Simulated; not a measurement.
# C: a relaxation

This session takes C and sets out to relax the bulk, then relax bulk Zr.

Computed with an electronic-structure code (DFT LDA, scalar-relativistic, plane waves, PAW, unless a step's input says otherwise).

2 further runs of the same task are left out: 2 set aside as unsound or not needed.

**Measured values to compare with.**

From “Characterization of the Materials Synthesized by High Pressure-High Temperature Treatment of a Polymer Derived t-BC2N Ceramic”, 2011, pmc:5448883, for a powder of C: lattice constant a 3.567 Å.

The results are compared with them further down.

## Step 1: The system as given

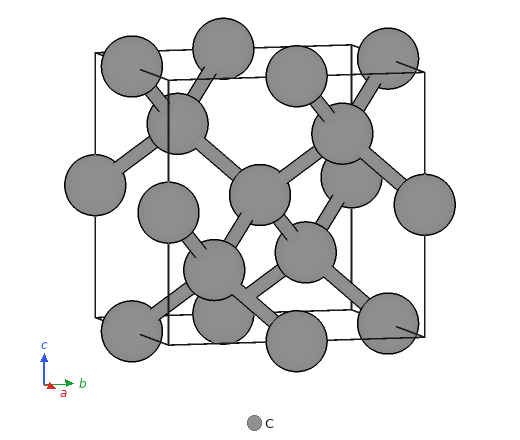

The starting structure, seen slightly off an axis (carbon grey). The cell drawn here is the conventional one.

As a file:

```
C
1.0
     0.00000    1.78337    1.78337
     1.78337    0.00000    1.78337
     1.78337    1.78337    0.00000
C
2
Direct
  0.50000 0.50000 0.50000
  0.75000 0.75000 0.75000
```

The structure comes from the Crystallography Open Database.

## Step 2: Probe: one point at the start

Contents of input.yaml:

```yaml
crystal:
  lattice:
    - [0.0, 1.78337, 1.78337]
    - [1.78337, 0.0, 1.78337]
    - [1.78337, 1.78337, 0.0]
  atoms:
    - { symbol: C, position: [0.5, 0.5, 0.5] }
    - { symbol: C, position: [0.75, 0.75, 0.75] }
basis:
  ecutwfc: 420
kpoints:
  mp_grid: { grid: [8, 8, 8] }
hamiltonian:
  xc: lda
scf:
  occupations: { method: gaussian, width: 0.1 }
output:
  forces: true
  stress: true
  eigenvalues: true
```

Command:

```sh
$ dft run input.yaml --threads 8 --pin off --max-ram 28672MiB --backend cpu --events-out ev --progress --plain --runs-dir out
```

Standard output:

```text
Warning: RAYON_NUM_THREADS=8 ignored (pool sized by the plan → 8); use --threads N
Engine: dft, x86_64-unknown-linux-gnu
Pseudopotentials: kind: paw
Pseudopotential: C, paw, valence charge 4, recommended cutoff 420 eV (normal), C.paw
Functional definition: SPW92
  exchange = slater_x
  correlation = pw_c
Crystal: 2 atoms, lattice volume = 11.344 Å³
Basis set: ecut = 420 eV, 229 PW (Γ)
Bands: 8, of which v1, the nominal top of the filled ones, is band 4 counted from 1 (3 counted from 0)
Symmetry: 48 space group operations
Space group: Fd-3m (ITA 227), of the structure as read, at distance tolerance 2.2e-5 Å
k-points: 29 of 512
Non-local potential: C, projectors of the file, l = 0: 2, l = 1: 2, l = 2: 1
PAW form: soft (Blöchl's): semilocal exchange-correlation on the pseudo side does not see the compensation charge
PAW frozen core: C, regenerated for the run's functional, and the local potential with it (the file was generated under x = pbe(κ = 0.804, μ = 0.2195149727645171), c = pbe(β = 0.06672455060314922))
PAW one-centre angular grid: C, 110 points (default); XC on 64 Gauss nodes
Initial density: superposition of atomic densities (neutral atoms: chi_scale 0, normalization atom), corrected by the library's trained network
Initial wavefunctions: pseudopotential atomic-orbital guess
Functional: x = slater, c = lda
SCF iter   1: F=—  HF=-485.971052 eV  |F-HF|=—  |Δ(HF+E_count)|=         —  Δρ=7.12e-3  dr2=1.98e-3  ethr=1.77e-3  ⟨swp⟩=4.5  Hψ=1487  notcnv=0
preconditioner: auto → none  [insulator: Δε(μ)=4.100 eV  Ē_g=19.481 eV  σ=0.100 eV  W_gap=1.00  n_scr=0 (ndim 8)  ℏωp=31.2 eV  f_vac=0.000  D(μ)=0.00/eV (n_scr^D=0)  ε∞_Penn≈3.6]
SCF iter   2: F=—  HF=-485.970626 eV  |F-HF|=—  |Δ(HF+E_count)|=   4.26e-4  Δρ=3.35e-3  dr2=4.39e-4  ethr=2.48e-5  ⟨swp⟩=1.0  Hψ=467  notcnv=0
SCF iter   3: F=—  HF=-485.970506 eV  |F-HF|=—  |Δ(HF+E_count)|=   1.20e-4  Δρ=9.91e-5  dr2=1.00e-6  ethr=5.49e-6  ⟨swp⟩=1.0  Hψ=232  notcnv=0
SCF iter   4: F=—  HF=-485.970505 eV  |F-HF|=—  |Δ(HF+E_count)|=   6.93e-7  Δρ=2.60e-5  dr2=4.54e-8  ethr=1.25e-8  ⟨swp⟩=2.7  Hψ=337  notcnv=0
iter 5 did not close the SCF: its close was put off for the readings that it lacked (scf_convergence_deferred on its scf_iter line)
SCF iter   5: F=-485.970505 eV  HF=-485.970505 eV  |F-HF|=7.25e-10  |Δ(HF+E_count)|=   8.53e-9  Δρ=3.65e-6  dr2=1.16e-9  ethr=5.68e-10  ⟨swp⟩=2.4  Hψ=338  notcnv=0
SCF iter   6: F=-485.970505 eV  HF=-485.970505 eV  |F-HF|=2.27e-12  |Δ(HF+E_count)|=  5.13e-10  Δρ=6.02e-7  dr2=1.04e-11  ethr=1.46e-11  ⟨swp⟩=1.0  Hψ=702  notcnv=0
SCF 1 converged in 6 iterations: F = -485.970505 eV  dr2 = 1.04e-11
SCF converged after 6 iterations
Free energy (F): -485.970505 eV
Harris-Foulkes:  -485.970505 eV  (|F-HF|=2.27e-12)
Internal energy: -485.970505 eV  (E = F + TS)
E sigma→0 (E₀):  -485.970505 eV
Fermi energy:    15.113865 eV
--- Per-component energies (eV) ---
  E_band       = 33.226490
  E_kinetic    = 184.441083
  E_local      = -124.338859  (includes V_loc(G=0)·N_el)
  E_nonlocal   = 55.372443
  E_hartree    = 26.560485
  E_xc         = -96.666196
  E_vxc        = -120.324698  (∫ρ·V_xc dr)
  E_paw        = -183.503783  (= ΣΔE_a)
  E_vpaw       = -15.044457  (= ΣTr[D̂ρ^β])
  E_aug_tail   = 0.000021  (compensation charges beyond the density's cutoff)
  E_ewald      = -347.961363
  E_core_change = 0.125665  (= ΣΔE_core)
  E_smearing   = -0.000000  (= −TS)
  E_closure    = 0.000000  (closes the sum)
  Σ components = -485.970505   (vs F -485.970505, Δ=0.00e0)
--- Forces (eV/Å), atoms counted from 1 ---
  atom   1  C      0.00000000     0.00000000    -0.00000000
  atom   2  C      0.00000000     0.00000000    -0.00000000
  max |Σ_I F_I| component: 9.48e-17 eV/Å
--- Stress (GPa, compression-positive) ---
      -13.083434       0.000000       0.000000
        0.000000     -13.083434       0.000000
        0.000000       0.000000     -13.083434
  P = ⅓ Tr σ = -13.0834 GPa (-130.834 kbar)
--- Band table (eV; the first three rows and the last of 29) ---
  k-point 0: bands = ["-8.2651", "13.0625", "13.0625", "13.0625", "18.6017", "18.6017", "18.6017", "26.5600"]
  k-point 1: bands = ["-7.8334", "10.6695", "12.4102", "12.4102", "19.4551", "19.4551", "19.9006", "26.8574"]
  k-point 2: bands = ["-6.5509", "6.5226", "11.3165", "11.3165", "20.7859", "20.7859", "21.2435", "27.6114"]
  k-point 28: bands = ["1.2759", "1.2759", "4.6974", "4.6974", "23.5069", "23.5069", "25.3746", "25.3746"]
```

It took 0.27 s on 8 threads of Intel Xeon Platinum 8259CL at 2.50GHz (Skylake/Cascade Lake), shared host; peak memory 0.27 GiB.

The probe gives pressure -13.1 GPa, largest force 0.00 eV/Å, gap on this mesh 4.10 eV. With stress or forces this large, a rough relaxation on a coarse mesh goes ahead of the careful one.

## Step 3: Rough relaxation on the coarse mesh

input.yaml: that of step 2 with these lines changed.

```diff
@@ -11,3 +11,3 @@
 kpoints:
-  mp_grid: { grid: [8, 8, 8] }
+  mp_grid: { grid: [10, 10, 10] }
 hamiltonian:
@@ -20 +20,6 @@
   eigenvalues: true
+relax:
+  adjacent_minimum: "off"
+  f_tol: 0.05
+  max_steps: 80
+  cell: { stress_tol: 0.5 }
```

Command:

```sh
$ dft run input.yaml --threads 8 --pin off --max-ram 28672MiB --backend cpu --events-out ev --progress --plain --runs-dir out
```

Standard output:

```text
Warning: RAYON_NUM_THREADS=8 ignored (pool sized by the plan → 8); use --threads N
[... 6 set-up lines as earlier in the session ...]
Crystal: 2 atoms, lattice volume = 11.344 Å³
Basis set: ecut = 420 eV, 229 PW (Γ)
Bands: 8, of which v1, the nominal top of the filled ones, is band 4 counted from 1 (3 counted from 0)
[... 2 set-up lines as earlier in the session ...]
k-points: 47 of 1000
[... 7 set-up lines as earlier in the session ...]
SCF iter   1: F=—  HF=-485.971785 eV  |F-HF|=—  |Δ(HF+E_count)|=         —  Δρ=7.12e-3  dr2=1.99e-3  ethr=1.77e-3  ⟨swp⟩=4.6  Hψ=2421  notcnv=0
preconditioner: auto → none  [insulator: Δε(μ)=4.136 eV  Ē_g=19.480 eV  σ=0.100 eV  W_gap=1.00  n_scr=0 (ndim 8)  ℏωp=31.2 eV  f_vac=0.000  D(μ)=0.00/eV (n_scr^D=0)  ε∞_Penn≈3.6]
SCF iter   2: F=—  HF=-485.971313 eV  |F-HF|=—  |Δ(HF+E_count)|=   4.72e-4  Δρ=3.35e-3  dr2=4.42e-4  ethr=2.49e-5  ⟨swp⟩=1.0  Hψ=755  notcnv=0
SCF iter   3: F=—  HF=-485.971192 eV  |F-HF|=—  |Δ(HF+E_count)|=   1.21e-4  Δρ=9.90e-5  dr2=1.00e-6  ethr=5.52e-6  ⟨swp⟩=1.0  Hψ=376  notcnv=0
SCF iter   4: F=—  HF=-485.971191 eV  |F-HF|=—  |Δ(HF+E_count)|=   9.71e-7  Δρ=2.82e-5  dr2=5.56e-8  ethr=1.26e-8  ⟨swp⟩=2.6  Hψ=552  notcnv=0
iter 5 did not close the SCF: its close was put off for the readings that it lacked (scf_convergence_deferred on its scf_iter line)
SCF iter   5: F=-485.971191 eV  HF=-485.971191 eV  |F-HF|=8.77e-10  |Δ(HF+E_count)|=   1.24e-8  Δρ=3.93e-6  dr2=1.39e-9  ethr=6.94e-10  ⟨swp⟩=2.3  Hψ=550  notcnv=0
SCF iter   6: F=-485.971191 eV  HF=-485.971191 eV  |F-HF|=2.61e-12  |Δ(HF+E_count)|=  6.26e-10  Δρ=6.27e-7  dr2=1.12e-11  ethr=1.73e-11  ⟨swp⟩=1.1  Hψ=1137  notcnv=0
SCF 1 converged in 6 iterations: F = -485.971191 eV  dr2 = 1.12e-11
relax step   1: F+E_penalty+E_count = -485.97119109 eV  Δ(F+E_penalty+E_count) = +0.000e0 eV  max|allowed force component| = 1.850e-17 eV/Å  Δτ_max = 0.0000 Å  P = -13.113 GPa  Ω = 11.344 Å³  (6 SCF iters, dr2 threshold 1.00e-7 eV, accepted)
Crystal: 2 atoms, lattice volume = 11.141 Å³
Initial density: handed on by an earlier stage of this run
Initial wavefunctions: those handed on with the density
iter 1 solved again at ethr=3.02e-5 eV; its pass at ethr=3.10e-3 eV (dr2=2.41e-3 eV) is discarded
SCF iter   1: F=—  HF=-485.985498 eV  |F-HF|=—  |Δ(HF+E_count)|=         —  Δρ=5.01e-3  dr2=2.37e-3  ethr=3.02e-5  ⟨swp⟩=1.0  Hψ=2768  notcnv=0
preconditioner: auto → none  [insulator: Δε(μ)=4.216 eV  Ē_g=19.753 eV  σ=0.100 eV  W_gap=1.00  n_scr=0 (ndim 8)  ℏωp=31.5 eV  f_vac=0.000  D(μ)=0.00/eV (n_scr^D=0)  ε∞_Penn≈3.5]
SCF iter   2: F=—  HF=-485.984600 eV  |F-HF|=—  |Δ(HF+E_count)|=   8.98e-4  Δρ=1.91e-3  dr2=3.60e-4  ethr=2.96e-5  ⟨swp⟩=2.0  Hψ=544  notcnv=0
SCF iter   3: F=—  HF=-485.984455 eV  |F-HF|=—  |Δ(HF+E_count)|=   1.44e-4  Δρ=1.19e-4  dr2=5.53e-7  ethr=4.50e-6  ⟨swp⟩=2.8  Hψ=565  notcnv=0
SCF iter   4: F=—  HF=-485.984456 eV  |F-HF|=—  |Δ(HF+E_count)|=   6.14e-7  Δρ=3.83e-6  dr2=6.66e-10  ethr=6.92e-9  ⟨swp⟩=1.9  Hψ=484  notcnv=0
iter 5 did not close the SCF: its close was put off for the readings that it lacked (scf_convergence_deferred on its scf_iter line)
SCF iter   5: F=-485.984456 eV  HF=-485.984456 eV  |F-HF|=3.24e-12  |Δ(HF+E_count)|=  8.50e-10  Δρ=6.47e-7  dr2=1.21e-11  ethr=8.33e-12  ⟨swp⟩=2.4  Hψ=547  notcnv=0
SCF iter   6: F=-485.984456 eV  HF=-485.984456 eV  |F-HF|=1.14e-13  |Δ(HF+E_count)|=  2.96e-12  Δρ=6.75e-8  dr2=1.76e-13  ethr=1.00e-12  ⟨swp⟩=1.0  Hψ=951  notcnv=0
SCF 2 converged in 6 iterations: F = -485.984456 eV  dr2 = 1.76e-13
relax step   2: F+E_penalty+E_count = -485.98445577 eV  Δ(F+E_penalty+E_count) = -1.326e-2 eV  max|allowed force component| = 7.401e-17 eV/Å  Δτ_max = 0.0000 Å  P = -5.076 GPa  Ω = 11.141 Å³  energy of the carried Pulay correction = +1.679e-3 eV  (6 SCF iters, dr2 threshold 2.00e-7 eV, accepted)
Crystal: 2 atoms, lattice volume = 11.016 Å³
Basis set: ecut = 420 eV, 181 PW (Γ)
iter 1 solved again at ethr=1.20e-5 eV; its pass at ethr=3.10e-3 eV (dr2=9.57e-4 eV) is discarded
SCF iter   1: F=—  HF=-485.987828 eV  |F-HF|=—  |Δ(HF+E_count)|=         —  Δρ=3.18e-3  dr2=9.40e-4  ethr=1.20e-5  ⟨swp⟩=1.0  Hψ=2720  notcnv=0
preconditioner: auto → none  [insulator: Δε(μ)=4.231 eV  Ē_g=19.920 eV  σ=0.100 eV  W_gap=1.00  n_scr=0 (ndim 8)  ℏωp=31.6 eV  f_vac=0.000  D(μ)=0.00/eV (n_scr^D=0)  ε∞_Penn≈3.5]
SCF iter   2: F=—  HF=-485.987472 eV  |F-HF|=—  |Δ(HF+E_count)|=   3.56e-4  Δρ=1.21e-3  dr2=1.43e-4  ethr=1.18e-5  ⟨swp⟩=2.0  Hψ=544  notcnv=0
SCF iter   3: F=—  HF=-485.987416 eV  |F-HF|=—  |Δ(HF+E_count)|=   5.62e-5  Δρ=7.57e-5  dr2=2.20e-7  ethr=1.78e-6  ⟨swp⟩=2.9  Hψ=569  notcnv=0
iter 4 did not close the SCF: its close was put off for the readings that it lacked (scf_convergence_deferred on its scf_iter line)
SCF iter   4: F=-485.987416 eV  HF=-485.987416 eV  |F-HF|=6.93e-11  |Δ(HF+E_count)|=   1.64e-7  Δρ=2.41e-6  dr2=2.79e-10  ethr=2.75e-9  ⟨swp⟩=1.9  Hψ=486  notcnv=0
iter 5 did not close the SCF: its close was put off for the readings that it lacked (scf_convergence_deferred on its scf_iter line)
SCF iter   5: F=-485.987416 eV  HF=-485.987416 eV  |F-HF|=1.19e-12  |Δ(HF+E_count)|=  1.96e-10  Δρ=4.08e-7  dr2=4.68e-12  ethr=3.48e-12  ⟨swp⟩=2.5  Hψ=556  notcnv=0
SCF iter   6: F=-485.987416 eV  HF=-485.987416 eV  |F-HF|=5.68e-14  |Δ(HF+E_count)|=  9.66e-13  Δρ=3.95e-8  dr2=5.63e-14  ethr=1.00e-12  ⟨swp⟩=1.0  Hψ=940  notcnv=0
SCF 3 converged in 6 iterations: F = -485.987416 eV  dr2 = 5.63e-14
relax step   3: F+E_penalty+E_count = -485.98741586 eV  Δ(F+E_penalty+E_count) = -2.960e-3 eV  max|allowed force component| = 1.712e-16 eV/Å  Δτ_max = 0.0000 Å  P = +0.188 GPa  Ω = 11.016 Å³  energy of the carried Pulay correction = +2.725e-3 eV  (6 SCF iters, dr2 threshold 2.00e-7 eV, accepted)
Initial wavefunctions: pseudopotential atomic-orbital guess (no wavefunctions were taken with the density)
iter 1 solved again at ethr=3.50e-8 eV; its pass at ethr=3.10e-3 eV (dr2=2.80e-6 eV) is discarded
SCF iter   1: F=—  HF=-485.985268 eV  |F-HF|=—  |Δ(HF+E_count)|=         —  Δρ=2.49e-4  dr2=9.67e-7  ethr=3.50e-8  ⟨swp⟩=3.0  Hψ=3548  notcnv=0
preconditioner: auto → none  [insulator: Δε(μ)=4.206 eV  Ē_g=19.920 eV  σ=0.100 eV  W_gap=1.00  n_scr=0 (ndim 8)  ℏωp=31.6 eV  f_vac=0.000  D(μ)=0.00/eV (n_scr^D=0)  ε∞_Penn≈3.5]
SCF iter   2: F=—  HF=-485.985268 eV  |F-HF|=—  |Δ(HF+E_count)|=   3.05e-8  Δρ=1.22e-4  dr2=2.12e-7  ethr=1.21e-8  ⟨swp⟩=1.0  Hψ=376  notcnv=0
iter 3 did not close the SCF: its close was put off for the readings that it lacked (scf_convergence_deferred on its scf_iter line)
SCF iter   3: F=-485.985268 eV  HF=-485.985268 eV  |F-HF|=4.10e-10  |Δ(HF+E_count)|=   1.06e-7  Δρ=5.72e-6  dr2=4.61e-10  ethr=2.65e-9  ⟨swp⟩=1.9  Hψ=521  notcnv=0
iter 4 did not close the SCF: its close was put off for the readings that it lacked (scf_convergence_deferred on its scf_iter line)
SCF iter   4: F=-485.985268 eV  HF=-485.985268 eV  |F-HF|=9.09e-13  |Δ(HF+E_count)|=  3.66e-10  Δρ=3.89e-7  dr2=3.57e-12  ethr=5.76e-12  ⟨swp⟩=1.5  Hψ=411  notcnv=0
iter 5 did not close the SCF: its close was put off for the readings that it lacked (scf_convergence_deferred on its scf_iter line)
SCF iter   5: F=-485.985268 eV  HF=-485.985268 eV  |F-HF|=1.14e-13  |Δ(HF+E_count)|=  7.96e-13  Δρ=1.32e-8  dr2=5.10e-15  ethr=1.00e-12  ⟨swp⟩=1.0  Hψ=376  notcnv=0
iter 6 did not close the SCF: its close was put off for the readings that it lacked (scf_convergence_deferred on its scf_iter line)
SCF iter   6: F=-485.985268 eV  HF=-485.985268 eV  |F-HF|=5.68e-14  |Δ(HF+E_count)|=  1.14e-13  Δρ=1.73e-9  dr2=2.51e-16  ethr=1.00e-12  ⟨swp⟩=1.0  Hψ=376  notcnv=0
SCF iter   7: F=-485.985268 eV  HF=-485.985268 eV  |F-HF|=1.14e-13  |Δ(HF+E_count)|=  1.14e-13  Δρ=3.43e-10  dr2=9.47e-18  ethr=1.00e-12  ⟨swp⟩=1.0  Hψ=940  notcnv=0
SCF 4 converged in 7 iterations: F = -485.985268 eV  dr2 = 9.47e-18
relax step   4: F+E_penalty+E_count = -485.98526827 eV  Δ(F+E_penalty+E_count) = +2.148e-3 eV  max|allowed force component| = 9.483e-17 eV/Å  Δτ_max = 0.0000 Å  P = -0.132 GPa  Ω = 11.016 Å³  stress off target by 1.32e-1 GPa  SCF on the basis re-selected at this cell (its energy is not comparable with the rows above)  (7 SCF iters)
basis re-selected at this cell: Δ(F+E_penalty+E_count) = +2.148e-3 eV, ΔP = -0.321 GPa vs the last step (what re-selecting the basis moved, of the pressure what is left beyond the Pulay correction that the steps carried, after the strain that the cell walked since its last selection, with what the two solves' SCF thresholds leave and, on support functions, any second-order correction that the steps lacked; it is no measure of the basis error at this ecutwfc). This SCF's stress stands 1.32e-1 GPa from its target on what of the cell is left free (relax.cell.stress_tol is 5.00e-1 GPa) and its largest allowed force component is 9.48e-17 eV/Å (relax.f_tol is 5.00e-2 eV/Å): within both
SCF converged after 7 iterations
Free energy (F): -485.985268 eV
Harris-Foulkes:  -485.985268 eV  (|F-HF|=1.14e-13)
Internal energy: -485.985268 eV  (E = F + TS)
E sigma→0 (E₀):  -485.985268 eV
Fermi energy:    15.699569 eV
--- Per-component energies (eV) ---
  E_band       = 36.032731
  E_kinetic    = 186.481651
  E_local      = -122.243525  (includes V_loc(G=0)·N_el)
  E_nonlocal   = 55.773888
  E_hartree    = 26.163733
  E_xc         = -97.205463
  E_vxc        = -121.025089  (∫ρ·V_xc dr)
  E_paw        = -183.707263  (= ΣΔE_a)
  E_vpaw       = -15.281676  (= ΣTr[D̂ρ^β])
  E_aug_tail   = 0.000017  (compensation charges beyond the density's cutoff)
  E_ewald      = -351.373970
  E_core_change = 0.125665  (= ΣΔE_core)
  E_smearing   = -0.000000  (= −TS)
  E_closure    = 0.000000  (closes the sum)
  Σ components = -485.985268   (vs F -485.985268, Δ=0.00e0)
--- Forces (eV/Å), atoms counted from 1 ---
  atom   1  C     -0.00000000    -0.00000000    -0.00000000
  atom   2  C      0.00000000     0.00000000     0.00000000
  max |Σ_I F_I| component: 1.25e-16 eV/Å
--- Stress (GPa, compression-positive) ---
       -0.132486      -0.000000      -0.000000
       -0.000000      -0.132486      -0.000000
        0.000000      -0.000000      -0.132486
  P = ⅓ Tr σ = -0.1325 GPa (-1.325 kbar)
--- Band table (eV; the first three rows and the last of 47) ---
  k-point 0: bands = ["-8.1275", "13.5974", "13.5974", "13.5974", "19.2200", "19.2200", "19.2200", "27.7634"]
  k-point 1: bands = ["-7.8457", "11.8945", "13.1322", "13.1322", "19.8188", "19.8188", "20.2133", "27.9210"]
  k-point 2: bands = ["-7.0045", "8.6494", "12.2319", "12.2319", "20.9707", "20.9707", "21.5587", "28.3523"]
  k-point 46: bands = ["1.5313", "1.5313", "5.1925", "5.1925", "23.0154", "23.0154", "27.3738", "27.3738"]
--- Relaxed structure (3 steps of the walk, 3 accepted, 1 SCFs on fresh bases) ---
  F+E_penalty+E_count = -485.98526827 eV   max|allowed force component| = 9.483e-17 eV/Å   (the final SCF, on the basis selected at the relaxed cell)
  cell:  # Å, volume = 11.0164 Å³
    - [4.0762976263164716e-34, 1.7660495912057945, 1.7660495912057945]
    - [1.7660495912057945, -1.7833802115134564e-34, 1.7660495912057945]
    - [1.7660495912057945, 1.7660495912057945, 1.7833802115134564e-34]
  atoms:
    - { symbol: C, position: [0.5, 0.5, 0.5] }
    - { symbol: C, position: [0.7500000000000001, 0.7500000000000001, 0.7500000000000001] }
```

Run time: 0.75 s. Hardware: 8 threads of Intel Xeon Platinum 8259CL at 2.50GHz (Skylake/Cascade Lake), shared host; peak memory 0.29 GiB.

Relaxation path:

```
step  energy from step 1 (eV/cell)  largest force component (eV/Å)  pressure (GPa)  volume (Å³)
   1                        0.0000                          0.0000          -13.11        11.34
   2                       -0.0133                          0.0000           -5.08        11.14
   3                       -0.0162                          0.0000            0.19        11.02
   4                       -0.0141                          0.0000           -0.13        11.02
```

Step 1 is the start. Step 4 repeats the geometry before it on a plane-wave basis chosen anew for that cell, so its energy need not be comparable with the rows above.

Lengths and angles in the start's conventional setting:

|  | before | after | change |
| --- | --- | --- | --- |
| a (Å) | 3.567 | 3.532 | -1.0 % |
| b (Å) | 3.567 | 3.532 | -1.0 % |
| c (Å) | 3.567 | 3.532 | -1.0 % |
| volume (Å³/atom) | 5.67 | 5.51 | -2.9 % |
| shortest distance (Å) | 1.544 | 1.529 | -1.0 % |
| space group (0.01 Å) | Fd-3m | Fd-3m | same |

The run keeps the 48 symmetry operations of the start, so it could not have lowered the symmetry.

## Step 4: The relaxation

Contents of input.yaml:

```yaml
crystal:
  lattice:
    - [0.0, 1.7660495912, 1.7660495912]
    - [1.7660495912, 0.0, 1.7660495912]
    - [1.7660495912, 1.7660495912, 0.0]
  atoms:
    - { symbol: C, position: [0.5, 0.5, 0.5] }
    - { symbol: C, position: [0.75, 0.75, 0.75] }
basis:
  ecutwfc: 420
kpoints:
  mp_grid: { grid: [12, 12, 12] }
hamiltonian:
  xc: lda
scf:
  occupations: { method: gaussian, width: 0.02 }
output:
  forces: true
  stress: true
  eigenvalues: true
relax:
  adjacent_minimum: "off"
  f_tol: 0.005
  max_steps: 80
  cell: { stress_tol: 0.05 }
```

Command:

```sh
$ dft run input.yaml --threads 8 --pin off --max-ram 28672MiB --backend cpu --events-out ev --progress --plain --runs-dir out
```

Standard output, shortened:

```text
Warning: RAYON_NUM_THREADS=8 ignored (pool sized by the plan → 8); use --threads N
[...]
[... 3 set-up lines as earlier in the session ...]
[...]
Crystal: 2 atoms, lattice volume = 11.016 Å³
Basis set: ecut = 420 eV, 181 PW (Γ)
Bands: 8, of which v1, the nominal top of the filled ones, is band 4 counted from 1 (3 counted from 0)
[... 1 set-up line as earlier in the session ...]
[...]
  F+E_penalty+E_count = -485.98522065 eV   max|allowed force component| = 2.035e-16 eV/Å   (the final SCF, on the basis selected at the relaxed cell)
  cell:  # Å, volume = 11.0130 Å³
    - [-2.675070317270185e-34, 1.7658687263804034, 1.7658687263804034]
    - [1.7658687263804034, 1.2738430082239003e-35, 1.7658687263804034]
    - [1.7658687263804034, 1.7658687263804034, 6.369215041119489e-35]
  atoms:
    - { symbol: C, position: [0.5000000000000001, 0.5000000000000001, 0.5000000000000001] }
    - { symbol: C, position: [0.7500000000000001, 0.7500000000000001, 0.7500000000000001] }
```

It took 0.84 s on 8 threads of Intel Xeon Platinum 8259CL at 2.50GHz (Skylake/Cascade Lake), shared host; peak memory 0.3 GiB.

The steps of the relaxation:

| step | E - E(step 1) (eV/cell) | largest force component (eV/Å) | pressure (GPa) | volume (Å³) |
| --- | --- | --- | --- | --- |
| 1 | 0.0000 | 0.0000 | -0.15 | 11.02 |
| 2 | 0.0000 | 0.0000 | -0.06 | 11.01 |
| 3 | 0.0000 | 0.0000 | 0.00 | 11.01 |
| 4 | 0.0001 | 0.0000 | -0.01 | 11.01 |

Step 1 is the start. Step 4 repeats the geometry before it on a plane-wave basis chosen anew for that cell, so its energy need not be comparable with the rows above.

Lengths and angles in the start's conventional setting:

|  | before | after | change |
| --- | --- | --- | --- |
| a (Å) | 3.532 | 3.532 | 0.0 % |
| b (Å) | 3.532 | 3.532 | 0.0 % |
| c (Å) | 3.532 | 3.532 | 0.0 % |
| volume (Å³/atom) | 5.51 | 5.51 | 0.0 % |
| shortest distance (Å) | 1.529 | 1.529 | 0.0 % |
| space group (0.01 Å) | Fd-3m | Fd-3m | same |

The run keeps the 48 symmetry operations of the start, so it could not have lowered the symmetry.

[end of part 1 of 3]
